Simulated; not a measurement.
**GeSiH$_{6}$O$_{4}$: molecular dynamics (part 1 of 2)**

GeSiH$_{6}$O$_{4}$, computed with RKS BLYP-d4/def2-SVP.

The geometry comes from this level: PBE0-D4/def2-TZVP. Figures and captions count atoms from 1; the log counts them from 0 in places.

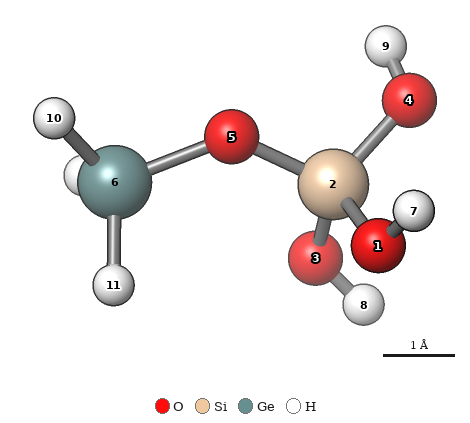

**Figure 1.** The starting structure (ball-and-stick view, seen on its broad side; atoms are numbered from 1 in the order of the input). Sticks mark near contacts.

### Input file
```yaml
crystal:
  periodic: [false, false, false]
  atoms:
    - {symbol: O, position_ang: [-1.893729, -0.864539, -0.529983]}
    - {symbol: Si, position_ang: [-0.753543, -0.291443, 0.487332]}
    - {symbol: O, position_ang: [0.256915, -1.534632, 0.809678]}
    - {symbol: O, position_ang: [-1.559812, 0.290767, 1.784606]}
    - {symbol: O, position_ang: [0.175497, 0.886920, -0.114978]}
    - {symbol: Ge, position_ang: [1.665590, 0.825099, -1.092634]}
    - {symbol: H, position_ang: [-2.722362, -0.384317, -0.553445]}
    - {symbol: H, position_ang: [-0.143213, -2.393848, 0.948242]}
    - {symbol: H, position_ang: [-1.090674, 0.921490, 2.331974]}
    - {symbol: H, position_ang: [1.764173, 2.208012, -1.749522]}
    - {symbol: H, position_ang: [1.531759, -0.288239, -2.141295]}
    - {symbol: H, position_ang: [2.846399, 0.569630, -0.145974]}
basis:
  gaussian: {orbitals: def2-SVP}
hamiltonian: {xc: {name: BLYP}, dispersion: d4}
md: {timestep: 1 fs, n_steps: 20, ensemble: nvt_langevin, temperature: 1000, initial_velocities: maxwell_boltzmann, friction: 0.01, seed: 87}
```

Machine: 4 threads of Intel Xeon, 31 GiB of memory available, shared host.

Launched with:
```bash
dft run in.yaml --threads 4 --pin off --events-out ev --progress --plain --max-ram 11315MiB
```

### What the program printed
```
Functional definition: BLYP
  name "BLYP"
  cite "Becke, Phys. Rev. A 38, 3098 (1988) doi:10.1103/PhysRevA.38.3098"
  cite "Lee, Yang & Parr, Phys. Rev. B 37, 785 (1988) doi:10.1103/PhysRevB.37.785"
  parameter beta = 0.0042
  parameter a = 0.04918
  parameter b = 0.132
  parameter c = 0.2533
  parameter d = 0.349
  exchange = b88_x(beta = beta)
  correlation = lyp_c(a = a, b = b, c = c, d = d)
1467 factors; their error is unknown
mean field evaluation 1: about -72650.5168 eV, gradient 1.1e2 eV
mean field evaluation 2: about -72582.4321 eV, gradient 2.1e2 eV
mean field evaluation 4: about -72669.8794 eV, gradient 2.3e1 eV
mean field evaluation 8: about -72670.7540 eV, gradient 1.7e-1 eV
mean field evaluation 16: about -72670.6734 eV, gradient 9.4e-5 eV
mean field -72670.67336507 eV, -2670.5979882147 hartree, gradient 3.8e-5 eV, S^2 0.000000; 0 other end points of the search recorded, 0 dependent functions left out
the calculation of the forces begins
reference -72670.67374734 eV, -2670.5980022627 hartree; 42, 42 occupied and 94, 94 virtual orbitals, 1467 factors
md step     0: t =     0.00 fs  T =   916.7 K  F+E_penalty+E_count = -72671.30849773 eV  E_kin = 1.421860 eV  (28 SCF iters)
these checks for a lower state are left out or cut short: starts, cluster_reference, orbital_swaps, neighbouring_geometries, increment
1467 factors; their error is unknown
mean field -72670.57992652 eV, -2670.5945544113 hartree, gradient 5.0e-6 eV, S^2 0.000000; 0 other end points of the search recorded, 0 dependent functions left out
[... from here on the field's lines of each further geometry are left out, up to the last ...]
md step     1: t =     1.00 fs  T =   821.5 K  F+E_penalty+E_count = -72671.21450738 eV  E_kin = 1.274233 eV  (30 SCF iters, 5 dispersion substeps)
md step     2: t =     2.00 fs  T =   829.5 K  F+E_penalty+E_count = -72671.14562416 eV  E_kin = 1.286607 eV  (29 SCF iters, 5 dispersion substeps)
md step     3: t =     3.00 fs  T =   874.7 K  F+E_penalty+E_count = -72671.15481859 eV  E_kin = 1.356715 eV  (29 SCF iters, 5 dispersion substeps)
md step     4: t =     4.00 fs  T =   854.0 K  F+E_penalty+E_count = -72671.04952848 eV  E_kin = 1.324621 eV  (29 SCF iters, 5 dispersion substeps)
md step     5: t =     5.00 fs  T =   764.1 K  F+E_penalty+E_count = -72670.85344853 eV  E_kin = 1.185156 eV  (29 SCF iters, 5 dispersion substeps)
md step     6: t =     6.00 fs  T =   716.5 K  F+E_penalty+E_count = -72670.71682611 eV  E_kin = 1.111310 eV  (29 SCF iters, 5 dispersion substeps)
md step     7: t =     7.00 fs  T =   660.4 K  F+E_penalty+E_count = -72670.68778839 eV  E_kin = 1.024405 eV  (29 SCF iters, 5 dispersion substeps)
md step     8: t =     8.00 fs  T =   598.2 K  F+E_penalty+E_count = -72670.68029130 eV  E_kin = 0.927865 eV  (29 SCF iters, 5 dispersion substeps)
md step     9: t =     9.00 fs  T =   511.7 K  F+E_penalty+E_count = -72670.56765535 eV  E_kin = 0.793640 eV  (29 SCF iters, 5 dispersion substeps)
md step    10: t =    10.00 fs  T =   445.6 K  F+E_penalty+E_count = -72670.48657121 eV  E_kin = 0.691202 eV  (29 SCF iters, 5 dispersion substeps)
md step    11: t =    11.00 fs  T =   551.4 K  F+E_penalty+E_count = -72670.63735340 eV  E_kin = 0.855350 eV  (29 SCF iters, 5 dispersion substeps)
md step    12: t =    12.00 fs  T =   654.7 K  F+E_penalty+E_count = -72670.72795350 eV  E_kin = 1.015553 eV  (29 SCF iters, 5 dispersion substeps)
md step    13: t =    13.00 fs  T =   615.8 K  F+E_penalty+E_count = -72670.65579397 eV  E_kin = 0.955128 eV  (29 SCF iters, 5 dispersion substeps)
md step    14: t =    14.00 fs  T =   583.4 K  F+E_penalty+E_count = -72670.59857986 eV  E_kin = 0.904946 eV  (31 SCF iters, 5 dispersion substeps)
md step    15: t =    15.00 fs  T =   657.4 K  F+E_penalty+E_count = -72670.68160902 eV  E_kin = 1.019657 eV  (29 SCF iters, 5 dispersion substeps)
md step    16: t =    16.00 fs  T =   768.6 K  F+E_penalty+E_count = -72670.83064736 eV  E_kin = 1.192160 eV  (29 SCF iters, 5 dispersion substeps)
md step    17: t =    17.00 fs  T =   790.2 K  F+E_penalty+E_count = -72670.85488899 eV  E_kin = 1.225679 eV  (29 SCF iters, 5 dispersion substeps)
md step    18: t =    18.00 fs  T =   679.9 K  F+E_penalty+E_count = -72670.75364199 eV  E_kin = 1.054630 eV  (29 SCF iters, 5 dispersion substeps)
md step    19: t =    19.00 fs  T =   729.7 K  F+E_penalty+E_count = -72670.80109212 eV  E_kin = 1.131782 eV  (30 SCF iters, 5 dispersion substeps)
the calculation of the forces begins
reference -72670.30273250 eV, -2670.5843677189 hartree; 42, 42 occupied and 94, 94 virtual orbitals, 1467 factors
1467 factors; their error is unknown
mean field evaluation 192: about -72670.3023 eV, gradient 7.1e-2 eV
mean field -72670.30234485 eV, -2670.5843534733 hartree, gradient 2.4e-5 eV, S^2 0.000000; 1 other end points of the search recorded, 0 dependent functions left out
the calculation of the forces begins
reference -72670.30273250 eV, -2670.5843677189 hartree; 42, 42 occupied and 94, 94 virtual orbitals, 1467 factors
md step    20: t =    20.00 fs  T =   820.6 K  F+E_penalty+E_count = -72670.91241381 eV  E_kin = 1.272872 eV  (31 SCF iters, 5 dispersion substeps)
```

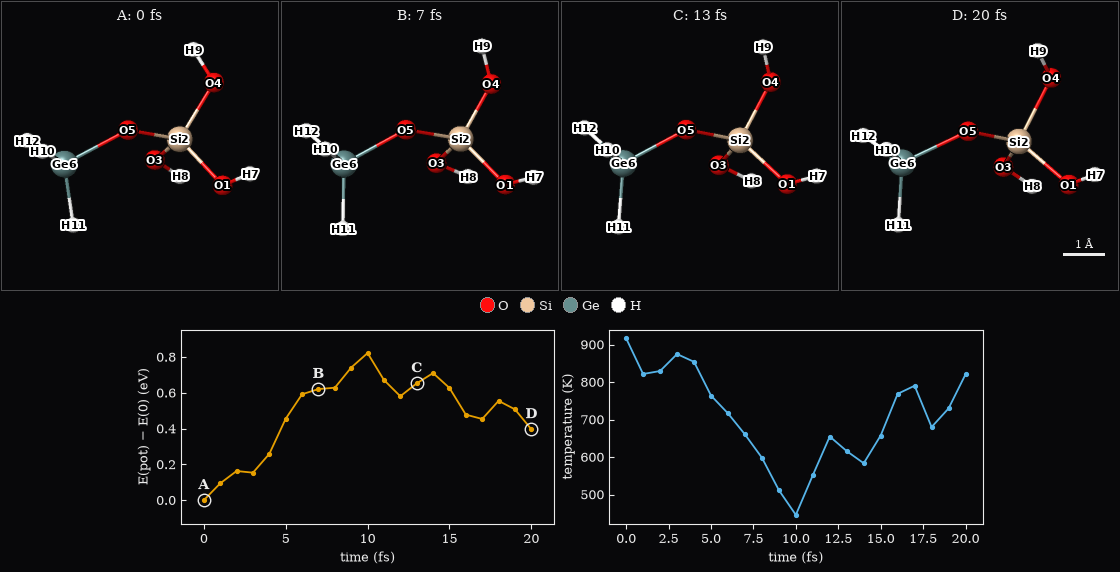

**Figure 2.** Frames of the molecular dynamics (ball-and-stick, seen at a tilt) above the curves, on which the letters mark them. The trajectory kept here has 21 frames over 20 fs. The temperature starts at 917 K, ranges from 446 to 917 K and averages 663 K over the second half. The potential energy ends 0.396 eV above its first value. After an unweighted best fit of the last frame on the first, the root-mean-square displacement is 0.28 Å, and H9 has moved furthest (0.52 Å).

```
Total energy: -72670.91280145 eV, -2670.6067873396 hartree
Atom 0 at    -2.027580    -0.952969    -0.433328 Å, force     1.386253    -0.564965    -0.111820 eV/Å
Atom 1 at    -0.707243    -0.398071     0.470083 Å, force    -2.596777     0.546257     1.492575 eV/Å
Atom 2 at     0.123112    -1.852756     0.742956 Å, force     0.252233     1.399516     0.036091 eV/Å
Atom 3 at    -1.491164     0.405403     1.825038 Å, force     0.627136    -1.788568    -0.952304 eV/Å
Atom 4 at     0.154811     0.887592    -0.154848 Å, force     0.161387    -1.193585    -0.048542 eV/Å
Atom 5 at     1.683387     0.884467    -1.113590 Å, force     0.194688     1.009573    -0.910668 eV/Å
Atom 6 at    -2.842319    -0.454087    -0.493091 Å, force    -0.479115     0.634623     0.159422 eV/Å
Atom 7 at    -0.406034    -2.671894     0.749775 Å, force    -0.186344     0.256480    -0.103311 eV/Å
Atom 8 at    -1.358319     1.351673     1.967164 Å, force     0.436652     0.258576    -0.200165 eV/Å
Atom 9 at     1.596123     2.319687    -1.746429 Å, force     0.148212    -0.264759     0.065009 eV/Å
Atom 10 at     1.835947    -0.156128    -2.253155 Å, force    -0.326345    -0.213361     0.054355 eV/Å
Atom 11 at     2.893233     0.768292    -0.206142 Å, force     0.382019    -0.079787     0.519358 eV/Å
Dipole moment:     0.019204     0.096550    -0.178972 e Å
```

### Trajectory as extended XYZ (Å, eV, eV/Å), 17 of the 21 frames kept, from step=0 to step=20
```
12
Properties=species:S:1:pos:R:3:forces:R:3 step=0 time_fs=0.0 energy=-72671.30850 temperature=916.7
O    -1.8937   -0.8645   -0.5300   -0.1864  -0.7952  -0.7509
Si   -0.7535   -0.2914    0.4873   -0.3104  -0.2191   0.1942
O     0.2569   -1.5346    0.8097    1.1022  -0.2359   0.1036
O    -1.5598    0.2908    1.7846   -0.9547  -0.0443   0.5350
O     0.1755    0.8869   -0.1150    0.2628   1.0884  -0.1714
Ge    1.6656    0.8251   -1.0926    0.4031   0.0139  -0.2387
H    -2.7224   -0.3843   -0.5534   -0.6757   0.3737  -0.0386
H    -0.1432   -2.3938    0.9482   -0.2984  -0.6992   0.1057
H    -1.0907    0.9215    2.3320    0.3673   0.5243   0.4564
H     1.7642    2.2080   -1.7495    0.0411   0.2469  -0.1329
H     1.5318   -0.2882   -2.1413    0.0010  -0.2084  -0.2151
H     2.8464    0.5696   -0.1460    0.2480  -0.0452   0.1526
12
Properties=species:S:1:pos:R:3:forces:R:3 step=1 time_fs=1.0 energy=-72671.21451 temperature=821.5
O    -1.9040   -0.8675   -0.5193    1.8765  -1.8496  -0.5191
Si   -0.7559   -0.2934    0.4946    0.3336  -0.2916  -0.4175
O     0.2578   -1.5514    0.8073    0.6266  -0.3714   0.1160
O    -1.5474    0.2932    1.7762   -1.5704  -0.4349   0.5276
O     0.1830    0.8920   -0.1161   -0.1821   0.6532   0.0519
Ge    1.6646    0.8275   -1.0942    0.2864  -0.0453  -0.5078
H    -2.6996   -0.4045   -0.5671   -2.5896   1.4873  -0.1667
H    -0.1846   -2.4009    0.9448   -0.0705  -0.3075   0.0352
H    -1.1429    0.9414    2.3294    0.7173   1.0537   0.8714
H     1.7495    2.2030   -1.7417    0.0689   0.4586  -0.2202
H     1.5516   -0.2572   -2.1827   -0.0081  -0.2045  -0.0925
H     2.8262    0.5971   -0.1471    0.5114  -0.1480   0.3218
12
Properties=species:S:1:pos:R:3:forces:R:3 step=2 time_fs=2.0 energy=-72671.14562 temperature=829.5
O    -1.9144   -0.8706   -0.5086    2.4354  -2.1037  -0.3755
Si   -0.7588   -0.2951    0.5007    0.9533  -0.4278  -0.9945
O     0.2589   -1.5684    0.8044    0.0600  -0.5846   0.1408
O    -1.5355    0.2950    1.7682   -1.7422  -0.1484   1.1291
O     0.1907    0.8970   -0.1164   -0.5952   0.2680   0.2583
Ge    1.6628    0.8297   -1.0953    0.2364  -0.0147  -0.9162
H    -2.7017   -0.4107   -0.5777   -3.0073   1.7660  -0.2458
H    -0.2238   -2.4114    0.9407    0.2445   0.1824  -0.0520
H    -1.1866    0.9717    2.3293    0.6155   0.9294   0.7169
H     1.7336    2.2092   -1.7360    0.0830   0.4872  -0.2311
H     1.5693   -0.2308   -2.2279   -0.0065  -0.1167   0.1180
H     2.8111    0.6280   -0.1470    0.7230  -0.2371   0.4520
12
Properties=species:S:1:pos:R:3:forces:R:3 step=4 time_fs=4.0 energy=-72671.04953 temperature=854.0
O    -1.9327   -0.8786   -0.4883   -1.3004  -0.0256  -0.8650
Si   -0.7654   -0.2990    0.5097    2.1147  -0.6864  -2.0815
O     0.2592   -1.6048    0.7980   -0.8419  -0.5122   0.1254
O    -1.5153    0.2984    1.7515   -1.6643   1.9305   3.5208
O     0.2032    0.9092   -0.1181   -1.3033  -0.4369   0.6161
Ge    1.6593    0.8342   -1.0968    0.5405   0.4044  -1.5717
H    -2.7880   -0.3837   -0.5986    0.9571  -0.3962   0.2439
H    -0.2929   -2.4239    0.9384    0.6807   0.6489  -0.1520
H    -1.2574    1.0564    2.3313   -0.0039  -0.7702  -0.6831
H     1.6979    2.2465   -1.7349    0.1072   0.1219  -0.0728
H     1.6083   -0.1788   -2.3162   -0.0074   0.0449   0.5633
H     2.8025    0.6990   -0.1254    0.7210  -0.3232   0.3566
12
Properties=species:S:1:pos:R:3:forces:R:3 step=5 time_fs=5.0 energy=-72670.85345 temperature=764.1
O    -1.9414   -0.8815   -0.4792   -2.3313   0.5179  -1.0838
Si   -0.7676   -0.3021    0.5133    2.5847  -0.7702  -2.5674
O     0.2576   -1.6241    0.7953   -1.0191  -0.1287   0.0746
O    -1.5054    0.3013    1.7445   -1.7930   2.7412   4.4253
O     0.2080    0.9169   -0.1208   -1.6242  -0.7851   0.7838
Ge    1.6575    0.8363   -1.0981    0.9198   0.7292  -1.6380
H    -2.8262   -0.3733   -0.6084    2.0887  -0.9837   0.4597
H    -0.3178   -2.4232    0.9425    0.6645   0.5040  -0.1455
H    -1.2906    1.0919    2.3297   -0.0857  -1.4105  -1.1523
H     1.6813    2.2689   -1.7379    0.1260  -0.1122   0.0319
H     1.6318   -0.1475   -2.3525   -0.0232   0.0322   0.6937
H     2.8089    0.7337   -0.1038    0.4927  -0.3343   0.1181
```

Run time: the run behind this (12 atoms in its input) took 28 s of wall time on 4 threads of Intel Xeon 6975P-C. The machine was shared, and the program was a development build.
